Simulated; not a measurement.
# Sc3AlN4: geometry relaxation (part 1 of 2)

Sc3AlN4 (Cmmm, 8 atoms in the cell), computed with DFT, PBE, plane waves, PAW, no spin polarisation.

The structure was made by a generator, so it may or may not be a known phase.

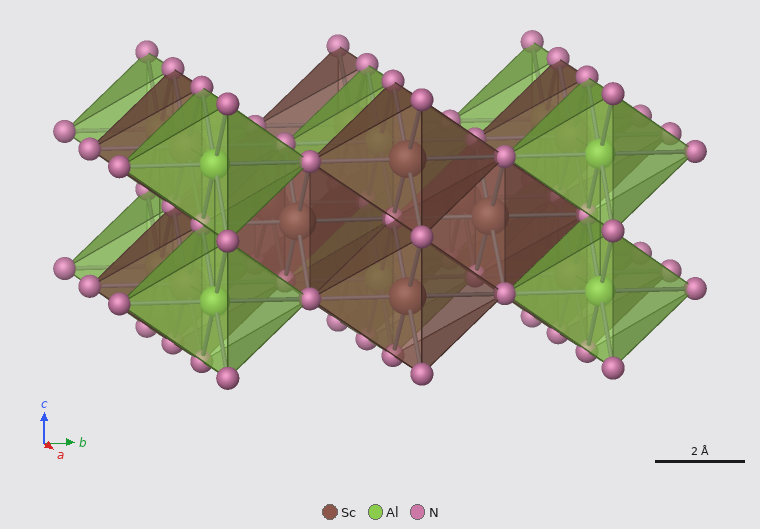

**Figure 1.** The structure as given in the input (polyhedral view of the cell 2 times as large as that of the calculation, set on its symmetry axes, seen slightly off an axis; polyhedra are completed across the faces of the cell).

Key numbers:

```tsv
quantity	value
outcome	converged
space group (tolerance 0.01 Å)	Cmmm (65)
electrons treated	56
free energy	−8494.0785 eV
Fermi energy	12.363 eV
gap on the k-point mesh	0.54 eV
pressure	0.00 GPa
final volume	86.30 Å³
largest force (length of the vector) at the end	0.002 eV/Å
final cell	a = 5.422 Å, b = 5.422 Å, c = 3.123 Å, α = 90.00°, β = 90.00°, γ = 109.93°
hardware	1 thread of Intel Xeon @ 2.70GHz, 189 GiB of memory available, shared host
wall time	92 s
peak memory	0.6 GiB
```

Settings chosen away from the usual ones: kpoints.mp_grid.shift set to [0.5, 0.5, 0.5].

Input:
```yaml
crystal:
  lattice:
    - [3.1124151365, -4.438864207, 0.0]
    - [3.1124151365, 4.438864207, 0.0]
    - [0.0, 0.0, 3.1239473998]
  atoms:
    - { symbol: Sc, position: [0.0, 0.5, 0.5] }
    - { symbol: Sc, position: [0.5, 0.0, 0.5] }
    - { symbol: Sc, position: [0.5, 0.5, 0.0] }
    - { symbol: Al, position: [0.0, 0.0, 0.0] }
    - { symbol: "N", position: [0.752971357, 0.247028643, 0.0] }
    - { symbol: "N", position: [0.763398711, 0.763398711, 0.5] }
    - { symbol: "N", position: [0.236601289, 0.236601289, 0.5] }
    - { symbol: "N", position: [0.247028643, 0.752971357, 0.0] }
basis:
  ecutwfc: 420
kpoints:
  mp_grid: { grid: [8, 8, 12], shift: [0.5, 0.5, 0.5] }
hamiltonian:
  xc: pbe
scf:
  occupations: { method: gaussian, width: 0.02 }
output:
  forces: true
  eigenvalues: true
  stress: true
relax:
  adjacent_minimum: "off"
  f_tol: 0.01
  max_steps: 80
  cell: { stress_tol: 0.05 }
```

Command:
```bash
dft run input.yaml --threads 1 --pin off --max-ram 2560MiB --backend cpu --events-out ev --progress --plain --runs-dir out
```

The program's output:
```
Engine: dft, x86_64-unknown-linux-gnu
Pseudopotentials: kind: paw
Pseudopotential: Sc, paw, valence charge 11, recommended cutoff 420 eV (normal), Sc.paw
Pseudopotential: Al, paw, valence charge 3, recommended cutoff 420 eV (normal), Al.paw
Pseudopotential: N, paw, valence charge 5, recommended cutoff 420 eV (normal), N.paw
Functional definition: PBE
  parameter kappa = 0.804
  parameter beta = 0.06672455060314922
  exchange = pbe_x(kappa = kappa, mu = beta*pi^2/3)
  correlation = pbe_c(beta = beta)
Crystal: 8 atoms, lattice volume = 86.318 Å³
Basis set: ecut = 420 eV, 1687 PW (Γ), exchange–correlation on 80×80×48 points (8 copies of the dense FFT grid, shifted against one another)
Bands: 36, of which v1, the nominal top of the filled ones, is band 28 counted from 1 (27 counted from 0)
Symmetry: 8 space group operations
Space group: Cmmm (ITA 65), of the structure as read, at distance tolerance 4.4e-5 Å
k-points: 120 of 768
Non-local potential: Sc, projectors of the file, l = 0: 3, l = 1: 2, l = 2: 3, l = 3: 1
Non-local potential: Al, projectors of the file, l = 0: 2, l = 1: 2, l = 2: 1
Non-local potential: N, projectors of the file, l = 0: 2, l = 1: 2, l = 2: 1
PAW form: soft (Blöchl's): semilocal exchange-correlation on the pseudo side does not see the compensation charge
PAW one-centre angular grid: Sc, 590 points (default); XC on 64 Gauss nodes
PAW one-centre angular grid: Al, 110 points (default); XC on 64 Gauss nodes
PAW one-centre angular grid: N, 110 points (default); XC on 64 Gauss nodes
Initial density: superposition of atomic densities (neutral atoms: chi_scale 0, normalization atom), corrected by the library's trained network
Initial wavefunctions: pseudopotential atomic-orbital guess
Functional: x = pbe(κ = 0.804, μ = 0.2195149727645171), c = pbe(β = 0.06672455060314922)
SCF iter   1: F=—  HF=-8494.079704 eV  |F-HF|=—  |Δ(HF+E_count)|=         —  Δρ=2.27e-3  dr2=2.95e-3  ethr=1.77e-3  ⟨swp⟩=5.1  Hψ=17401  notcnv=0  defer=5
preconditioner: auto → Resta (q_TF=auto, 2.538 Å⁻¹)  ε∞=3.8  [insulator: Δε(μ)=0.546 eV  Ē_g=16.883 eV  σ=0.020 eV  W_gap=1.00  n_scr=30 (ndim 8)  ℏωp=28.3 eV  f_vac=0.000  D(μ)=0.00/eV (n_scr^D=0)  ε∞_Penn≈3.8]
SCF iter   2: F=—  HF=-8494.078407 eV  |F-HF|=—  |Δ(HF+E_count)|=   1.30e-3  Δρ=1.18e-3  dr2=5.13e-4  ethr=5.27e-6  ⟨swp⟩=2.0  Hψ=7383  notcnv=0  defer=318
SCF iter   3: F=—  HF=-8494.078428 eV  |F-HF|=—  |Δ(HF+E_count)|=   2.11e-5  Δρ=5.52e-4  dr2=1.49e-4  ethr=9.16e-7  ⟨swp⟩=2.1  Hψ=5190  notcnv=0  defer=318
SCF iter   4: F=—  HF=-8494.078436 eV  |F-HF|=—  |Δ(HF+E_count)|=   7.37e-6  Δρ=9.72e-5  dr2=9.81e-6  ethr=2.67e-7  ⟨swp⟩=2.0  Hψ=5327  notcnv=0  defer=318
SCF iter   5: F=—  HF=-8494.078460 eV  |F-HF|=—  |Δ(HF+E_count)|=   2.38e-5  Δρ=4.13e-5  dr2=1.05e-6  ethr=1.75e-8  ⟨swp⟩=2.0  Hψ=6027  notcnv=0  defer=318
SCF iter   6: F=—  HF=-8494.078460 eV  |F-HF|=—  |Δ(HF+E_count)|=   2.09e-7  Δρ=2.69e-5  dr2=6.94e-7  ethr=1.87e-9  ⟨swp⟩=2.0  Hψ=5853  notcnv=0  defer=318
SCF iter   7: F=-8494.078460 eV  HF=-8494.078460 eV  |F-HF|=2.04e-9  |Δ(HF+E_count)|=   1.36e-7  Δρ=2.87e-6  dr2=5.22e-9  ethr=1.79e-10  ⟨swp⟩=7.9  Hψ=17362  notcnv=0
SCF 1 converged in 7 iterations: F = -8494.078460 eV  dr2 = 5.22e-9
  greatest PAW one-centre occupation: 0.998 electrons in one spin orbital (limit 2), on the Sc atom at site 1 (counted from 0), in its partial waves of l = 0
relax step   1: F+E_penalty+E_count = -8494.07845972 eV  Δ(F+E_penalty+E_count) = +0.000e0 eV  max|allowed force component| = 2.115e-3 eV/Å  Δτ_max = 0.0000 Å  P = -0.048 GPa  Ω = 86.318 Å³  (7 SCF iters, dr2 threshold 1.00e-7 eV, accepted)
Crystal: 8 atoms, lattice volume = 86.301 Å³
Initial density: handed on by an earlier stage of this run
Initial wavefunctions: those handed on with the density
iter 1 solved again at ethr=5.13e-9 eV; its pass at ethr=3.10e-3 eV (dr2=2.87e-6 eV) is discarded
SCF iter   1: F=—  HF=-8494.078472 eV  |F-HF|=—  |Δ(HF+E_count)|=         —  Δρ=7.28e-5  dr2=3.11e-6  ethr=5.13e-9  ⟨swp⟩=2.8  Hψ=22574  notcnv=0
preconditioner: auto → Resta (q_TF=auto, 2.539 Å⁻¹)  ε∞=3.8  [insulator: Δε(μ)=0.543 eV  Ē_g=16.879 eV  σ=0.020 eV  W_gap=1.00  n_scr=30 (ndim 8)  ℏωp=28.3 eV  f_vac=0.000  D(μ)=0.00/eV (n_scr^D=0)  ε∞_Penn≈3.8]
SCF iter   2: F=—  HF=-8494.078495 eV  |F-HF|=—  |Δ(HF+E_count)|=   2.30e-5  Δρ=3.65e-5  dr2=7.48e-7  ethr=5.13e-9  ⟨swp⟩=2.0  Hψ=6153  notcnv=0
SCF iter   3: F=—  HF=-8494.078495 eV  |F-HF|=—  |Δ(HF+E_count)|=   3.79e-9  Δρ=1.72e-5  dr2=2.24e-7  ethr=1.34e-9  ⟨swp⟩=2.1  Hψ=5579  notcnv=0
SCF iter   4: F=-8494.078495 eV  HF=-8494.078495 eV  |F-HF|=7.46e-10  |Δ(HF+E_count)|=   1.97e-9  Δρ=3.30e-6  dr2=7.07e-9  ethr=1.04e-10  ⟨swp⟩=2.3  Hψ=14399  notcnv=0
SCF 2 converged in 4 iterations: F = -8494.078495 eV  dr2 = 7.07e-9
relax step   2: F+E_penalty+E_count = -8494.07849478 eV  Δ(F+E_penalty+E_count) = -3.506e-5 eV  max|allowed force component| = 3.556e-3 eV/Å  Δτ_max = 0.0001 Å  P = -0.005 GPa  Ω = 86.301 Å³  energy of the carried Pulay correction = +4.692e-5 eV  (4 SCF iters, dr2 threshold 5.80e-8 eV, rejected (line search))
Crystal: 8 atoms, lattice volume = 86.300 Å³
iter 1 solved again at ethr=7.79e-10 eV; its pass at ethr=3.10e-3 eV (dr2=4.36e-7 eV) is discarded
SCF iter   1: F=—  HF=-8494.078501 eV  |F-HF|=—  |Δ(HF+E_count)|=         —  Δρ=3.44e-5  dr2=4.81e-7  ethr=7.79e-10  ⟨swp⟩=3.0  Hψ=23101  notcnv=0
preconditioner: auto → Resta (q_TF=auto, 2.539 Å⁻¹)  ε∞=3.8  [insulator: Δε(μ)=0.540 eV  Ē_g=16.879 eV  σ=0.020 eV  W_gap=1.00  n_scr=30 (ndim 8)  ℏωp=28.3 eV  f_vac=0.000  D(μ)=0.00/eV (n_scr^D=0)  ε∞_Penn≈3.8]
SCF iter   2: F=—  HF=-8494.078525 eV  |F-HF|=—  |Δ(HF+E_count)|=   2.38e-5  Δρ=1.89e-5  dr2=1.57e-7  ethr=7.79e-10  ⟨swp⟩=2.0  Hψ=6203  notcnv=0
SCF iter   3: F=—  HF=-8494.078525 eV  |F-HF|=—  |Δ(HF+E_count)|=   4.94e-8  Δρ=8.92e-6  dr2=7.85e-8  ethr=2.81e-10  ⟨swp⟩=2.0  Hψ=6229  notcnv=0
SCF iter   4: F=—  HF=-8494.078525 eV  |F-HF|=—  |Δ(HF+E_count)|=   1.25e-8  Δρ=1.66e-6  dr2=1.47e-9  ethr=1.40e-10  ⟨swp⟩=2.0  Hψ=6165  notcnv=0
SCF iter   5: F=—  HF=-8494.078525 eV  |F-HF|=—  |Δ(HF+E_count)|=  3.11e-10  Δρ=4.26e-7  dr2=1.76e-10  ethr=2.63e-12  ⟨swp⟩=2.1  Hψ=7217  notcnv=0
SCF iter   6: F=-8494.078525 eV  HF=-8494.078525 eV  |F-HF|=7.28e-12  |Δ(HF+E_count)|=  2.36e-11  Δρ=1.58e-7  dr2=1.83e-11  ethr=1.00e-12  ⟨swp⟩=4.0  Hψ=12891  notcnv=0
SCF 3 converged in 6 iterations: F = -8494.078525 eV  dr2 = 1.83e-11
relax step   3: F+E_penalty+E_count = -8494.07852460 eV  Δ(F+E_penalty+E_count) = -6.488e-5 eV  max|allowed force component| = 1.555e-3 eV/Å  Δτ_max = 0.0001 Å  P = -0.004 GPa  Ω = 86.300 Å³  energy of the carried Pulay correction = +4.890e-5 eV  (6 SCF iters, accepted)
Initial wavefunctions: pseudopotential atomic-orbital guess (no wavefunctions were taken with the density)
iter 1 solved again at ethr=3.67e-9 eV; its pass at ethr=3.10e-3 eV (dr2=2.06e-6 eV) is discarded
SCF iter   1: F=—  HF=-8494.078440 eV  |F-HF|=—  |Δ(HF+E_count)|=         —  Δρ=2.72e-6  dr2=1.55e-9  ethr=3.67e-9  ⟨swp⟩=3.7  Hψ=30877  notcnv=0
SCF iter   2: F=—  HF=-8494.078464 eV  |F-HF|=—  |Δ(HF+E_count)|=   2.37e-5  Δρ=1.62e-6  dr2=1.33e-9  ethr=2.77e-12  ⟨swp⟩=3.0  Hψ=8652  notcnv=0
SCF iter   3: F=—  HF=-8494.078464 eV  |F-HF|=—  |Δ(HF+E_count)|=  1.13e-10  Δρ=1.01e-6  dr2=1.95e-10  ethr=2.37e-12  ⟨swp⟩=2.0  Hψ=5523  notcnv=0
SCF iter   4: F=-8494.078464 eV  HF=-8494.078464 eV  |F-HF|=1.82e-12  |Δ(HF+E_count)|=  4.46e-10  Δρ=1.68e-7  dr2=9.41e-12  ethr=1.00e-12  ⟨swp⟩=4.8  Hψ=13992  notcnv=0
SCF 4 converged in 4 iterations: F = -8494.078464 eV  dr2 = 9.41e-12
  greatest PAW one-centre occupation: 0.998 electrons in one spin orbital (limit 2), on the Sc atom at site 0 (counted from 0), in its partial waves of l = 0
relax step   4: F+E_penalty+E_count = -8494.07846382 eV  Δ(F+E_penalty+E_count) = +6.078e-5 eV  max|allowed force component| = 1.556e-3 eV/Å  Δτ_max = 0.0000 Å  P = -0.004 GPa  Ω = 86.300 Å³  stress off target by 3.46e-2 GPa  SCF on the basis re-selected at this cell (its energy is not comparable with the rows above)  (4 SCF iters)
```

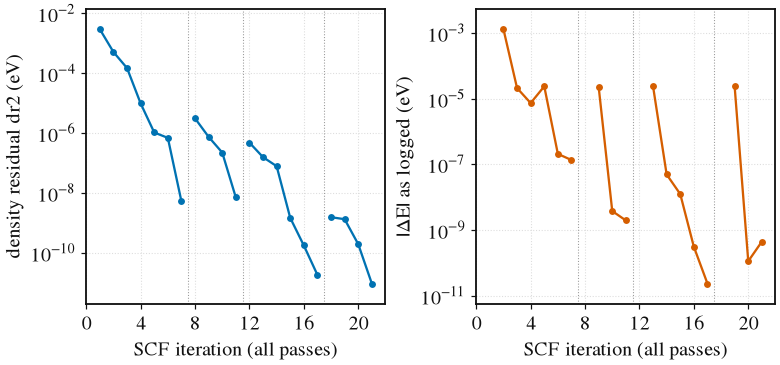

**Figure 2.** Convergence of the self-consistent field: density residual dr2 and size of the energy change against the SCF iteration. The dotted lines part the SCF passes of the relaxation: geometry steps, rejected trials and re-solves on a re-selected basis. The passes take 7, 4, 6 and 4 iterations.

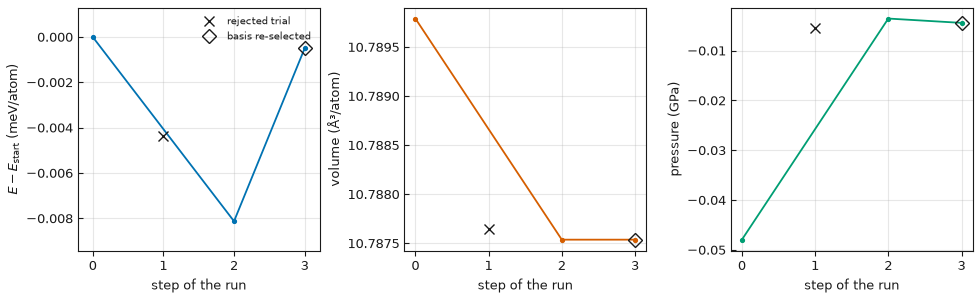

**Figure 3.** Progress of the relaxation, step by step (the first geometry is step 0 here and step 1 in the log). No atom moves by more than 0.005 Å relative to the cell. The space group stays Cmmm (No. 65). Over 2 geometry steps the energy falls by next to nothing (0.0 meV per atom). Largest force component: 0.0021 eV/Å at the start, 0.0016 eV/Å at the end. Pressure: −0.05 GPa at the start and 0.00 GPa at the end. The line search rejected the trial step at point 1 (counted from 0) and went back. A last SCF at the same geometry on a re-selected plane-wave basis shifts the energy by +0.0 meV per atom.
